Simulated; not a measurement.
**BrClH₂OSn: a spread of methods and bases**

How do the results and run time of BrClH₂OSn respond when the settings are drawn wide?

The runs use an electronic-structure code, Gaussian basis; the settings change from run to run.

1 further run of the same task is left out (for a known fault of the program).

## (1) The geometry

An earlier PBE0-D4 in a triple-zeta def2 set relaxation fixed the geometry. Sn takes a core potential in def2 sets; no spin-orbit term is included.

SMILES `[OH][SnH]([Cl])[Br]`, 6 atoms, charge 0, spin multiplicity 1.

Atoms are counted from 1 here; the program's logs count them from 0.

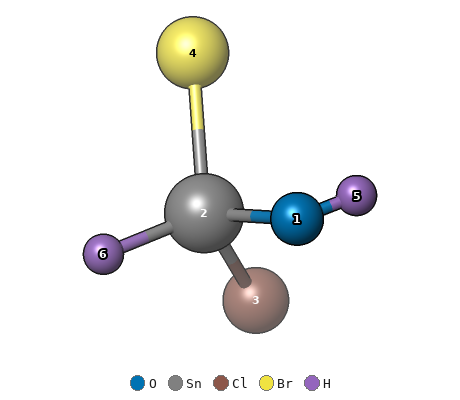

The geometry (oxygen blue, tin grey, chlorine brown, bromine yellow, hydrogen purple); atoms are numbered from 1 in the order of the file.

Geometry (Å):

| atom | x (Å) | y (Å) | z (Å) |
| --- | --- | --- | --- |
| O1 | 0.2184 | 1.2985 | -0.8939 |
| Sn2 | 0.0321 | -0.0849 | 0.4530 |
| Cl3 | 1.6144 | -1.7170 | 0.0259 |
| Br4 | -2.1646 | -1.1571 | 0.1864 |
| H5 | 0.0928 | 0.9821 | -1.7928 |
| H6 | 0.2490 | 0.6145 | 1.9752 |

## (2) wPBEh/def2-SVP

Set apart from the defaults: finite nuclei, a point charge of 0.50 e beside it.

Input file in.yaml:

```yaml
crystal:
  periodic: [false, false, false]
  atoms:
    - {symbol: O, position_ang: [0.218449, 1.298534, -0.893862]}
    - {symbol: Sn, position_ang: [0.032082, -0.084945, 0.452965]}
    - {symbol: Cl, position_ang: [1.614377, -1.716987, 0.025927]}
    - {symbol: Br, position_ang: [-2.164594, -1.157136, 0.186356]}
    - {symbol: H, position_ang: [0.092835, 0.982053, -1.792763]}
    - {symbol: H, position_ang: [0.248950, 0.614482, 1.975177]}
basis:
  gaussian: {orbitals: def2-SVP, nuclear_model: gaussian, point_charges: [{charge: 0.50, position_ang: [4.728, -0.235, -0.324]}]}
hamiltonian: {xc: {name: wPBEh}}
output: {forces: true}
```

The run is started by

```console
> dft run in.yaml --threads 4 --pin off --events-out ev --progress --plain --max-ram 10444MiB
```

The program printed:

```text
Functional definition: wPBEh
  name "wPBEh"
  cite "Heyd, Scuseria & Ernzerhof, J. Chem. Phys. 118, 8207 (2003) doi:10.1063/1.1564060"
  cite "Krukau, Vydrov, Izmaylov & Scuseria, J. Chem. Phys. 125, 224106 (2006) doi:10.1063/1.2404663"
  cite "Heyd & Scuseria, J. Chem. Phys. 120, 7274 (2004) doi:10.1063/1.1668634"
  cite "Ernzerhof & Perdew, J. Chem. Phys. 109, 3313 (1998) doi:10.1063/1.476928"
  cite "Perdew, Burke & Ernzerhof, Phys. Rev. Lett. 77, 3865 (1996) doi:10.1103/PhysRevLett.77.3865"
  parent pbe
  parameter a = 0.25
  parameter omega = 0.11/bohr
  exchange = wpbe_x - a*pbe_x_sr(omega) + a*exact_x_sr(omega)
  correlation = pbe_c
1035 factors; integrals over basis functions are off by at most 7.7e-4 eV
75 factors; integrals over basis functions are off by at most 3.4e-7 eV
mean field evaluation 1: about -90449.0247 eV, gradient 5.2e1 eV
mean field evaluation 2: about -90414.5798 eV, gradient 1.3e2 eV
mean field evaluation 4: about -90453.9322 eV, gradient 8.3e0 eV
mean field evaluation 8: about -90454.1764 eV, gradient 1.6e-1 eV
mean field evaluation 16: about -90454.1765 eV, gradient 3.0e-5 eV
mean field -90454.17645480 eV, -3324.1296726711 hartree, gradient 3.0e-5 eV, S^2 0.000000; 0 other end points of the search recorded, 0 dependent functions left out
the calculation of the forces begins
reference -90454.17649090 eV, -3324.1296739975 hartree; 42, 42 occupied and 58, 58 virtual orbitals, 1035 factors
Total energy: -90454.17649090 eV, -3324.1296739975 hartree
Atom 0 at     0.218449     1.298534    -0.893862 Å, force     0.299267     0.473751    -0.219373 eV/Å
Atom 1 at     0.032082    -0.084945     0.452965 Å, force    -0.748181     0.084798     0.485320 eV/Å
Atom 2 at     1.614377    -1.716987     0.025927 Å, force     0.660558    -0.430988    -0.133458 eV/Å
Atom 3 at    -2.164594    -1.157136     0.186356 Å, force    -0.136628    -0.109394    -0.008464 eV/Å
Atom 4 at     0.092835     0.982053    -1.792763 Å, force    -0.101757    -0.027684    -0.227295 eV/Å
Atom 5 at     0.248950     0.614482     1.975177 Å, force     0.089500     0.054419     0.105575 eV/Å
Dipole moment:    -0.220508     0.153433     0.078307 e Å
```

Wall time 1.8 s (4 threads of Arm Neoverse V1, shared host).

Largest force 0.896 eV/Å, dipole 1.34 D.

## (3) wB97X/ANO-RCC-VTZP

Set apart from the defaults: multiplicity 3, a point charge of 0.50 e beside it.

Edit in.yaml of step 2 so:

```diff
@@ -10,4 +10,5 @@
 basis:
-  gaussian: {orbitals: def2-SVP, nuclear_model: gaussian, point_charges: [{charge: 0.50, position_ang: [4.728, -0.235, -0.324]}]}
-hamiltonian: {xc: {name: wPBEh}}
+  gaussian: {orbitals: ANO-RCC-VTZP, point_charges: [{charge: 0.50, position_ang: [5.446, 0.253, -0.268]}]}
+magnetization: {spin_polarized: true, initial_magnetization: 2}
+hamiltonian: {xc: {name: wB97X}}
 output: {forces: true}
```

Launched as before.

The program printed:

```text
Functional definition: wB97X
  name "wB97X"
  cite "Chai & Head-Gordon, J. Chem. Phys. 128, 084106 (2008) doi:10.1063/1.2834918"
  cite "Becke, J. Chem. Phys. 107, 8554 (1997) doi:10.1063/1.475007"
  parameter omega = 0.3/bohr
  parameter cx = 0.157706
  parameter cx1 = 0.726479
  parameter cx2 = 1.04760
  parameter cx3 = -5.70635
  parameter cx4 = 13.2794
  parameter css1 = -4.33879
  parameter css2 = 18.2308
  parameter css3 = -31.7430
  parameter css4 = 17.2901
  parameter cos1 = 2.37031
  parameter cos2 = -11.3995
  parameter cos3 = 6.58405
  parameter cos4 = -3.78132
  # The coefficients of nought are those of the uniform gas.
  exchange = spin_sum(e_x_unif_sr(omega)*poly(b97_u_x, 1 - cx, cx1, cx2, cx3, cx4)) + cx*exact_x_sr(omega)
      + exact_x_lr(omega)
  correlation = spin_sum(e_c_pw_same_spin*poly(b97_u_same, 1, css1, css2, css3, css4))
      + integral(e_c_pw_opposite_spin*poly(b97_u_opposite, 1, cos1, cos2, cos3, cos4))
1411 factors; integrals over basis functions are off by at most 9.8e-4 eV
327 factors; integrals over basis functions are off by at most 1.3e-5 eV
mean field evaluation 1: about -253633.5858 eV, gradient 4.4e1 eV
mean field evaluation 2: about -253607.3591 eV, gradient 8.9e1 eV
mean field evaluation 4: about -253640.9650 eV, gradient 4.6e0 eV
mean field evaluation 8: about -253641.1874 eV, gradient 5.5e-1 eV
mean field evaluation 16: about -253641.2127 eV, gradient 3.8e-2 eV
mean field evaluation 32: about -253641.2135 eV, gradient 9.1e-2 eV
mean field evaluation 64: about -253641.1982 eV, gradient 1.2e0 eV
mean field -253641.21358815 eV, -9321.1426751750 hartree, gradient 4.4e-8 eV, S^2 2.009544; 4 other end points of the search recorded, 0 dependent functions left out
the calculation of the forces begins
reference -253641.21354295 eV, -9321.1426735138 hartree; 57, 55 occupied and 146, 148 virtual orbitals, 1411 factors
Total energy: -253641.21354295 eV, -9321.1426735138 hartree
Relativity: scalar
Atom 0 at     0.218449     1.298534    -0.893862 Å, force     0.344259     1.027748    -0.837449 eV/Å
Atom 1 at     0.032082    -0.084945     0.452965 Å, force     2.712135     1.686363     0.587059 eV/Å
Atom 2 at     1.614377    -1.716987     0.025927 Å, force     1.629201    -1.122189    -0.259330 eV/Å
Atom 3 at    -2.164594    -1.157136     0.186356 Å, force    -5.124645    -2.399231    -0.524158 eV/Å
Atom 4 at     0.092835     0.982053    -1.792763 Å, force     0.067854     0.114672     0.153125 eV/Å
Atom 5 at     0.248950     0.614482     1.975177 Å, force     0.443961     0.725952     0.881241 eV/Å
Dipole moment:    -1.105012    -0.185389     0.053063 e Å
```

Wall time 3.3 min (4 threads of Arm Neoverse V1, shared host); peak memory 1.6 GiB.

Largest force 5.683 eV/Å, dipole 5.39 D, ⟨S²⟩ 2.010.

## (4) PBE0-DH/x2c-TZVPPall

Set apart from the defaults: relativity set to none, high accuracy, the search for lower states set to full.

Edit in.yaml of step 3 so:

```diff
@@ -10,5 +10,6 @@
 basis:
-  gaussian: {orbitals: ANO-RCC-VTZP, point_charges: [{charge: 0.50, position_ang: [5.446, 0.253, -0.268]}]}
-magnetization: {spin_polarized: true, initial_magnetization: 2}
-hamiltonian: {xc: {name: wB97X}}
+  gaussian: {orbitals: x2c-TZVPPall}
+hamiltonian: {xc: {name: PBE0-DH}, pseudopotentials: {relativity: none}}
+accuracy: high
+scf: {lower_state_search: full}
 output: {forces: true}
```

Same command.

The program printed:

```text
Functional definition: PBE0-DH
  name "PBE0-DH"
  cite "Brémond & Adamo, J. Chem. Phys. 135, 024106 (2011) doi:10.1063/1.3604569"
  cite "Perdew, Burke & Ernzerhof, Phys. Rev. Lett. 77, 3865 (1996) doi:10.1103/PhysRevLett.77.3865"
  parameter a = 1/2
  parameter c = 1/8
  exchange = (1 - a)*pbe_x + a*exact_x
  correlation = (1 - c)*pbe_c + c*(mp2_os + mp2_ss)
3387 factors; integrals over basis functions are off by at most 3.3e-8 eV
mean field evaluation 1: about -244933.9986 eV, gradient 5.0e1 eV
mean field evaluation 2: about -244934.1078 eV, gradient 5.0e1 eV
mean field evaluation 4: about -244938.3025 eV, gradient 4.6e0 eV
mean field evaluation 8: about -244938.3583 eV, gradient 3.9e-1 eV
mean field evaluation 16: about -244938.3586 eV, gradient 9.9e-5 eV
mean field -244938.35858445 eV, -9001.3186527959 hartree, gradient 4.9e-8 eV, S^2 0.000000; 0 other end points of the search recorded, 0 dependent functions left out
33 core orbitals not correlated: weight in the atoms' cores, before any rotation towards them, 1.000 or more for the frozen orbitals, at most 0.000 for the correlated occupied ones
reference -244938.35858611 eV, -9001.3186528570 hartree; 23, 23 occupied and 153, 153 virtual orbitals, 3387 factors
second order -33.41765765 eV of doubles, -0.00000000 eV of singles
the calculation of the forces begins
WARN: the results are in doubt because the basis set is contracted for relativity, which is off
Total energy: -244942.53579331 eV, -9001.4721623904 hartree
Atom 0 at     0.218449     1.298534    -0.893862 Å, force    -1.028092    -6.158760     4.646983 eV/Å
Atom 1 at     0.032082    -0.084945     0.452965 Å, force     1.513885     1.910744    -2.330132 eV/Å
Atom 2 at     1.614377    -1.716987     0.025927 Å, force    -4.406318     4.421070     1.335785 eV/Å
Atom 3 at    -2.164594    -1.157136     0.186356 Å, force     4.834548     2.389418     0.796590 eV/Å
Atom 4 at     0.092835     0.982053    -1.792763 Å, force     0.097075     0.393093     0.285820 eV/Å
Atom 5 at     0.248950     0.614482     1.975177 Å, force    -1.011098    -2.955566    -4.735045 eV/Å
Dipole moment:    -0.026356     0.122399     0.058495 e Å
In doubt: the basis set is contracted for relativity, which is off
```

Wall time 51 s (4 threads of Arm Neoverse V1, shared host); peak memory 1.5 GiB.

Largest force 7.783 eV/Å, dipole 0.66 D. The log holds a warning on this run.

## (5) r2SCAN50/x2c-TZVPPall

This run has multiplicity 3, restricted open-shell orbitals, D4 dispersion.

Edit in.yaml of step 4 so:

```diff
@@ -11,5 +11,4 @@
   gaussian: {orbitals: x2c-TZVPPall}
-hamiltonian: {xc: {name: PBE0-DH}, pseudopotentials: {relativity: none}}
-accuracy: high
-scf: {lower_state_search: full}
+magnetization: {spin_polarized: false, initial_magnetization: 2}
+hamiltonian: {xc: {name: r2SCAN50}, dispersion: d4}
 output: {forces: true}
```

Same command.

The program printed:

```text
Functional definition: r2SCAN50
  name "r2SCAN50"
  cite "Bursch, Neugebauer, Ehlert & Grimme, J. Chem. Phys. 156, 134105 (2022) doi:10.1063/5.0086040"
  cite "Furness, Kaplan, Ning, Perdew & Sun, J. Phys. Chem. Lett. 11, 8208 (2020) doi:10.1021/acs.jpclett.0c02405"
  cite "Furness, Kaplan, Ning, Perdew & Sun, J. Phys. Chem. Lett. 11, 9248 (2020) doi:10.1021/acs.jpclett.0c03077"
  parent r2scan
  parameter a = 0.5
  parameter k0 = 0.174
  parameter k1 = 0.065
  parameter a1 = 4.9479
  exchange = (1 - a)*r2scan_x(k0 = k0, k1 = k1, a1 = a1) + a*exact_x
  correlation = r2scan_c
1509 factors; integrals over basis functions are off by at most 1.1e-3 eV
mean field evaluation 1: about -253625.5956 eV, gradient 5.3e1 eV
mean field evaluation 2: about -253625.7056 eV, gradient 5.3e1 eV
mean field evaluation 4: about -253628.9563 eV, gradient 2.6e1 eV
mean field evaluation 8: about -253631.5149 eV, gradient 3.2e0 eV
mean field evaluation 16: about -253631.5771 eV, gradient 5.3e-1 eV
mean field evaluation 32: about -253631.5841 eV, gradient 6.8e-2 eV
mean field evaluation 64: about -253631.5849 eV, gradient 4.3e-8 eV
mean field evaluation 96: about -253629.9941 eV, gradient 6.0e0 eV
mean field evaluation 128: about -253631.5796 eV, gradient 1.2e0 eV
mean field -253631.58492715 eV, -9320.7888284097 hartree, gradient 4.0e-8 eV, S^2 2.000000; 6 other end points of the search recorded, 0 dependent functions left out
the calculation of the forces begins
reference -253631.58493415 eV, -9320.7888286669 hartree; 57, 55 occupied and 152, 154 virtual orbitals, 1509 factors
Total energy: -253631.64185899 eV, -9320.7909206163 hartree
Relativity: scalar
Atom 0 at     0.218449     1.298534    -0.893862 Å, force     0.078992     0.388657    -0.999618 eV/Å
Atom 1 at     0.032082    -0.084945     0.452965 Å, force     3.301164     1.916112     0.343579 eV/Å
Atom 2 at     1.614377    -1.716987     0.025927 Å, force     1.105516    -0.802848    -0.184598 eV/Å
Atom 3 at    -2.164594    -1.157136     0.186356 Å, force    -5.113821    -2.430146    -0.591955 eV/Å
Atom 4 at     0.092835     0.982053    -1.792763 Å, force     0.192985     0.277540     0.760369 eV/Å
Atom 5 at     0.248950     0.614482     1.975177 Å, force     0.435165     0.650686     0.672223 eV/Å
Dipole moment:    -0.889549    -0.184413    -0.000199 e Å
```

Wall time 1.9 min (4 threads of Arm Neoverse V1, shared host); peak memory 1.2 GiB.

Largest force 5.693 eV/Å, dipole 4.36 D.

(Part 1 of 2 ends here.)
